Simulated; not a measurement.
Run report: HBr, geometry relaxation (part 1 of 2)

The run: geometry relaxation of HBr (I4/mmm, 2 atoms in the cell). Method and program: DFT PBEsol, scalar-relativistic, plane waves, PAW, no spin polarisation.

The structure derives from an entry of the Crystallography Open Database. It belongs to a series of runs on one base structure; here: relaxed at 15 GPa. Figures and captions count atoms from 1; the log counts them from 0 in places.

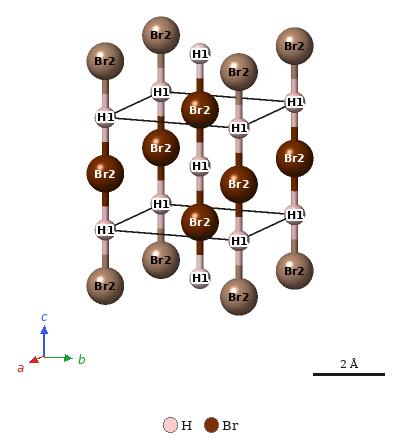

The input geometry (ball-and-stick view of the cell 2 times as large as that of the calculation, set on its symmetry axes, seen slightly off an axis; neighbours outside the cell are drawn fainter; atoms are numbered from 1 in the order of the input). An atom can appear more than once, as a periodic image. Near neighbours in the periodic cell (some may lie outside the picture): H has 2 Br at 1.62 Å; Br has 2 H at 1.62 Å.

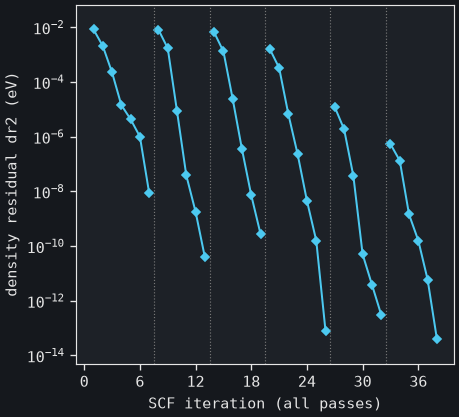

Convergence of the self-consistent field: density residual dr2 against the SCF iteration. The dotted lines part the SCF passes of the relaxation: geometry steps, rejected trials and re-solves on a re-selected basis. The 6 passes take 6 to 7 iterations each, 38 in all.

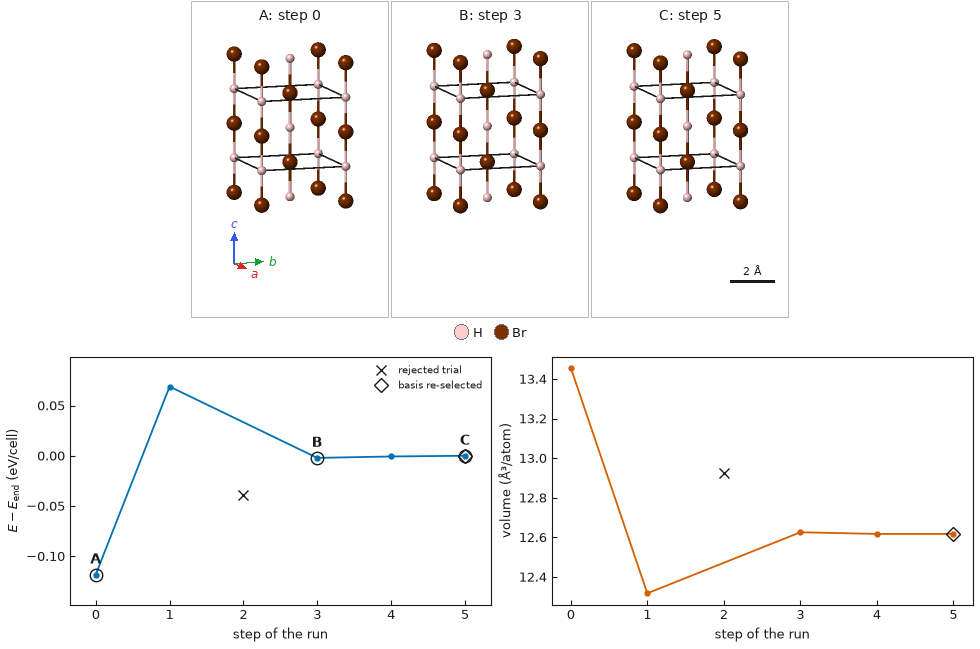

Frames of the relaxation (ball-and-stick view of the cell 2 times as large as that of the calculation, set on its symmetry axes, with bonded neighbours outside it, seen slightly off an axis) above the curves, on which the letters mark them (the first geometry is step 0 here and step 1 in the log).

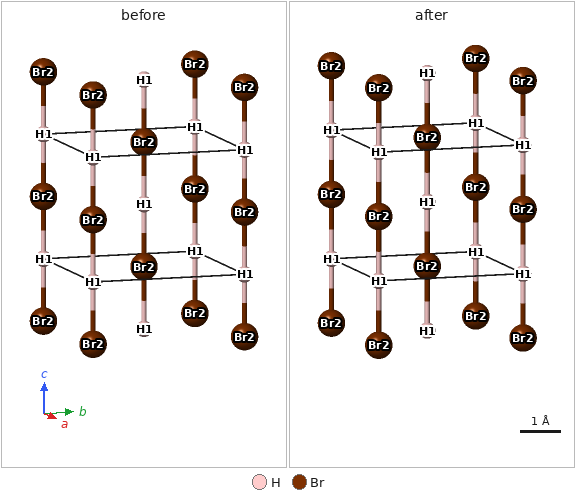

Before (left) and after (right) the relaxation, at one scale (ball-and-stick view of the cell 2 times as large as that of the calculation, set on its symmetry axes, with bonded neighbours outside it, seen slightly off an axis). After 4 geometry steps the energy has risen by 0.118 eV per cell of the calculation. All forces vanish by symmetry, so only the cell relaxes. The pressure goes from 14.74 to 14.98 GPa. The line search rejected the trial step at point 2 (counted from 0) and went back. The atoms keep their places relative to the cell (all moves are under 0.005 Å). Cell: a = b 4.082 → 3.890 Å (−4.7 %), c 3.230 → 3.335 Å (+3.3 %). Volume −6.2 %. Among the contacts that change: H1–Br2 1.615 → 1.668 Å. The space group stays I4/mmm (No. 139). A last SCF at the same geometry on a re-selected plane-wave basis shifts the energy by +0.7 meV per cell of the calculation. (Atoms are counted from 1 in the order of the input.)

The input that produced these results follows, with the program's output.

## Input
```yaml
crystal:
  lattice:
    - [0.0, 2.8865042301, 2.8865042301]
    - [1.6150532595, 0.0, 2.8865042301]
    - [1.6150532595, 2.8865042301, 0.0]
  atoms:
    - { symbol: H, position: [0.0, 0.0, 0.0] }
    - { symbol: Br, position: [0.5, 0.5, 0.5] }
basis:
  ecutwfc: 420
kpoints:
  mp_grid: { grid: [16, 16, 16] }
hamiltonian:
  xc: pbesol
scf:
  occupations: { method: gaussian, width: 0.1 }
output:
  forces: true
  stress: true
  eigenvalues: true
relax:
  adjacent_minimum: "off"
  f_tol: 0.008
  max_steps: 50
  cell: { stress_tol: 0.08, p_target: 15.0 }
```

Command:
```bash
dft run input.yaml --threads 1 --pin off --max-ram 2560MiB --backend cpu --events-out ev --progress --plain --runs-dir out
```

## Log
```
Engine: dft, aarch64-unknown-linux-gnu
Pseudopotentials: kind: paw
Pseudopotential: H, paw, valence charge 1, recommended cutoff 420 eV (normal), H.paw
Pseudopotential: Br, paw, valence charge 7, recommended cutoff 420 eV (normal), Br.paw
Functional definition: PBEsol
  exchange = pbesol_x
  correlation = pbesol_c
Crystal: 2 atoms, lattice volume = 26.913 Å³
Basis set: ecut = 420 eV, 545 PW (Γ), exchange–correlation on 60×48×48 points (8 copies of the dense FFT grid, shifted against one another)
Bands: 8, of which v1, the nominal top of the filled ones, is band 4 counted from 1 (3 counted from 0)
Symmetry: 16 space group operations
Space group: I4/mmm (ITA 139), of the structure as read, at distance tolerance 3.0e-5 Å
k-points: 349 of 4096
Non-local potential: H, projectors of the file, l = 0: 2, l = 1: 1
Non-local potential: Br, projectors of the file, l = 0: 2, l = 1: 2, l = 2: 2
PAW form: soft (Blöchl's): semilocal exchange-correlation on the pseudo side does not see the compensation charge
PAW frozen core: Br, regenerated for the run's functional, and the local potential with it (the file was generated under x = pbe(κ = 0.804, μ = 0.2195149727645171), c = pbe(β = 0.06672455060314922))
PAW one-centre angular grid: H, 110 points (default); XC on 64 Gauss nodes
PAW one-centre angular grid: Br, 110 points (default); XC on 64 Gauss nodes
Initial density: superposition of atomic densities (neutral atoms: chi_scale 0, normalization atom), corrected by the library's trained network
Initial wavefunctions: pseudopotential atomic-orbital guess
Functional: x = pbesol(κ = 0.804, μ = 0.12345679012345678), c = pbesol(β = 0.046)
SCF iter   1: F=—  HF=-2751.621527 eV  |F-HF|=—  |Δ(HF+E_count)|=         —  Δρ=6.93e-3  dr2=8.27e-3  ethr=1.77e-3  ⟨swp⟩=6.8  Hψ=24953  notcnv=0
preconditioner: auto → none  [metal: Δε(μ)=0.010 eV  Ē_g=15.663 eV  σ=0.100 eV  W_gap=0.06  n_scr=4 (ndim 8)  ℏωp=20.2 eV  f_vac=0.000  D(μ)=0.28/eV (n_scr^D=0)  sad-step TF]
SCF iter   2: F=—  HF=-2751.619992 eV  |F-HF|=—  |Δ(HF+E_count)|=   1.53e-3  Δρ=3.40e-3  dr2=2.06e-3  ethr=1.03e-4  ⟨swp⟩=1.6  Hψ=5953  notcnv=0
SCF iter   3: F=—  HF=-2751.619603 eV  |F-HF|=—  |Δ(HF+E_count)|=   3.89e-4  Δρ=8.70e-4  dr2=2.21e-4  ethr=2.57e-5  ⟨swp⟩=2.3  Hψ=4221  notcnv=0
SCF iter   4: F=—  HF=-2751.619527 eV  |F-HF|=—  |Δ(HF+E_count)|=   7.52e-5  Δρ=2.23e-4  dr2=1.42e-5  ethr=2.76e-6  ⟨swp⟩=2.0  Hψ=3624  notcnv=0
SCF iter   5: F=—  HF=-2751.619528 eV  |F-HF|=—  |Δ(HF+E_count)|=   7.64e-7  Δρ=1.21e-4  dr2=4.29e-6  ethr=1.77e-7  ⟨swp⟩=2.4  Hψ=4282  notcnv=0
SCF iter   6: F=—  HF=-2751.619527 eV  |F-HF|=—  |Δ(HF+E_count)|=   1.47e-6  Δρ=5.77e-5  dr2=9.98e-7  ethr=5.37e-8  ⟨swp⟩=1.6  Hψ=3222  notcnv=0
SCF iter   7: F=-2751.619526 eV  HF=-2751.619526 eV  |F-HF|=5.93e-9  |Δ(HF+E_count)|=   4.29e-7  Δρ=5.61e-6  dr2=8.56e-9  ethr=1.25e-9  ⟨swp⟩=4.6  Hψ=14441  notcnv=0
SCF 1 converged in 7 iterations: F = -2751.619526 eV  dr2 = 8.56e-9
  greatest PAW one-centre occupation: 0.912 electrons in one spin orbital (limit 2), on the Br atom at site 1 (counted from 0), in its partial waves of l = 0
relax step   1: F+E_penalty+E_count = -2751.61952623 eV  Δ(F+E_penalty+E_count) = +0.000e0 eV  max|allowed force component| = 7.889e-31 eV/Å  Δτ_max = 0.0000 Å  P = +14.744 GPa  Ω = 26.913 Å³  (7 SCF iters, dr2 threshold 1.00e-7 eV, accepted)
Crystal: 2 atoms, lattice volume = 24.634 Å³
Basis set: ecut = 420 eV, 497 PW (Γ), exchange–correlation on 60×48×48 points (8 copies of the dense FFT grid, shifted against one another)
Initial density: handed on by an earlier stage of this run
Initial wavefunctions: those handed on with the density
iter 1 solved again at ethr=1.04e-4 eV; its pass at ethr=3.10e-3 eV (dr2=8.29e-3 eV) is discarded
SCF iter   1: F=—  HF=-2751.434837 eV  |F-HF|=—  |Δ(HF+E_count)|=         —  Δρ=5.51e-3  dr2=8.08e-3  ethr=1.04e-4  ⟨swp⟩=1.6  Hψ=29512  notcnv=0
preconditioner: auto → none  [metal: Δε(μ)=0.004 eV  Ē_g=15.914 eV  σ=0.100 eV  W_gap=0.02  n_scr=0 (ndim 8)  ℏωp=21.2 eV  f_vac=0.000  D(μ)=0.51/eV (n_scr^D=0)]
SCF iter   2: F=—  HF=-2751.432897 eV  |F-HF|=—  |Δ(HF+E_count)|=   1.94e-3  Δρ=2.62e-3  dr2=1.70e-3  ethr=1.01e-4  ⟨swp⟩=1.1  Hψ=2841  notcnv=0
SCF iter   3: F=—  HF=-2751.432413 eV  |F-HF|=—  |Δ(HF+E_count)|=   4.84e-4  Δρ=2.75e-4  dr2=8.40e-6  ethr=2.13e-5  ⟨swp⟩=2.2  Hψ=3641  notcnv=0
SCF iter   4: F=—  HF=-2751.432420 eV  |F-HF|=—  |Δ(HF+E_count)|=   6.08e-6  Δρ=1.77e-5  dr2=3.79e-8  ethr=1.05e-7  ⟨swp⟩=2.7  Hψ=4490  notcnv=0
iter 5 did not close the SCF: its close was put off for the readings that it lacked (scf_convergence_deferred on its scf_iter line)
SCF iter   5: F=-2751.432420 eV  HF=-2751.432420 eV  |F-HF|=2.66e-10  |Δ(HF+E_count)|=   2.97e-8  Δρ=3.07e-6  dr2=1.77e-9  ethr=4.74e-10  ⟨swp⟩=2.9  Hψ=4655  notcnv=0
SCF iter   6: F=-2751.432420 eV  HF=-2751.432420 eV  |F-HF|=2.27e-11  |Δ(HF+E_count)|=  1.78e-10  Δρ=4.44e-7  dr2=3.90e-11  ethr=2.22e-11  ⟨swp⟩=3.0  Hψ=14151  notcnv=0
SCF 2 converged in 6 iterations: F = -2751.432420 eV  dr2 = 3.90e-11
  greatest PAW one-centre occupation: 0.916 electrons in one spin orbital (limit 2), on the Br atom at site 1 (counted from 0), in its partial waves of l = 0
relax step   2: F+E_penalty+E_count = -2751.43241959 eV  Δ(F+E_penalty+E_count) = +1.871e-1 eV  max|allowed force component| = 6.656e-30 eV/Å  Δτ_max = 0.0000 Å  P = +19.051 GPa  Ω = 24.634 Å³  energy of the carried Pulay correction = +1.273e-3 eV  (6 SCF iters, dr2 threshold 2.00e-7 eV, accepted)
Crystal: 2 atoms, lattice volume = 25.853 Å³
Basis set: ecut = 420 eV, 521 PW (Γ), exchange–correlation on 60×48×48 points (8 copies of the dense FFT grid, shifted against one another)
iter 1 solved again at ethr=7.90e-5 eV; its pass at ethr=3.10e-3 eV (dr2=6.32e-3 eV) is discarded
SCF iter   1: F=—  HF=-2751.541837 eV  |F-HF|=—  |Δ(HF+E_count)|=         —  Δρ=5.87e-3  dr2=6.46e-3  ethr=7.90e-5  ⟨swp⟩=2.4  Hψ=28679  notcnv=0
preconditioner: auto → none  [metal: Δε(μ)=0.005 eV  Ē_g=15.419 eV  σ=0.100 eV  W_gap=0.03  n_scr=0 (ndim 8)  ℏωp=20.7 eV  f_vac=0.000  D(μ)=0.51/eV (n_scr^D=0)]
SCF iter   2: F=—  HF=-2751.540411 eV  |F-HF|=—  |Δ(HF+E_count)|=   1.43e-3  Δρ=2.87e-3  dr2=1.30e-3  ethr=7.90e-5  ⟨swp⟩=1.4  Hψ=3247  notcnv=0
SCF iter   3: F=—  HF=-2751.540277 eV  |F-HF|=—  |Δ(HF+E_count)|=   1.33e-4  Δρ=4.21e-4  dr2=2.35e-5  ethr=1.62e-5  ⟨swp⟩=2.0  Hψ=4070  notcnv=0
SCF iter   4: F=—  HF=-2751.540280 eV  |F-HF|=—  |Δ(HF+E_count)|=   3.18e-6  Δρ=4.24e-5  dr2=3.41e-7  ethr=2.94e-7  ⟨swp⟩=2.4  Hψ=3997  notcnv=0
iter 5 did not close the SCF: its close was put off for the readings that it lacked (scf_convergence_deferred on its scf_iter line)
SCF iter   5: F=-2751.540280 eV  HF=-2751.540280 eV  |F-HF|=3.54e-9  |Δ(HF+E_count)|=   6.04e-8  Δρ=7.49e-6  dr2=7.11e-9  ethr=4.26e-9  ⟨swp⟩=2.5  Hψ=4345  notcnv=0
SCF iter   6: F=-2751.540280 eV  HF=-2751.540280 eV  |F-HF|=2.08e-10  |Δ(HF+E_count)|=   4.65e-9  Δρ=9.28e-7  dr2=2.73e-10  ethr=8.89e-11  ⟨swp⟩=3.3  Hψ=13556  notcnv=0
SCF 3 converged in 6 iterations: F = -2751.540280 eV  dr2 = 2.73e-10
  greatest PAW one-centre occupation: 0.917 electrons in one spin orbital (limit 2), on the Br atom at site 1 (counted from 0), in its partial waves of l = 0
relax step   3: F+E_penalty+E_count = -2751.54028028 eV  Δ(F+E_penalty+E_count) = -1.079e-1 eV  max|allowed force component| = 1.578e-30 eV/Å  Δτ_max = 0.0000 Å  P = +10.855 GPa  Ω = 25.853 Å³  energy of the carried Pulay correction = +7.292e-4 eV  (6 SCF iters, dr2 threshold 2.00e-7 eV, rejected (line search))
Crystal: 2 atoms, lattice volume = 25.251 Å³
Basis set: ecut = 420 eV, 513 PW (Γ), exchange–correlation on 60×48×48 points (8 copies of the dense FFT grid, shifted against one another)
iter 1 solved again at ethr=1.91e-5 eV; its pass at ethr=3.10e-3 eV (dr2=1.53e-3 eV) is discarded
```

Cost: the run behind this (2 atoms in its input) took 57 s (wall time) on one thread of Arm Neoverse N1, with a peak memory of 0.38 GiB. The host was shared with other jobs. The program was a development build.
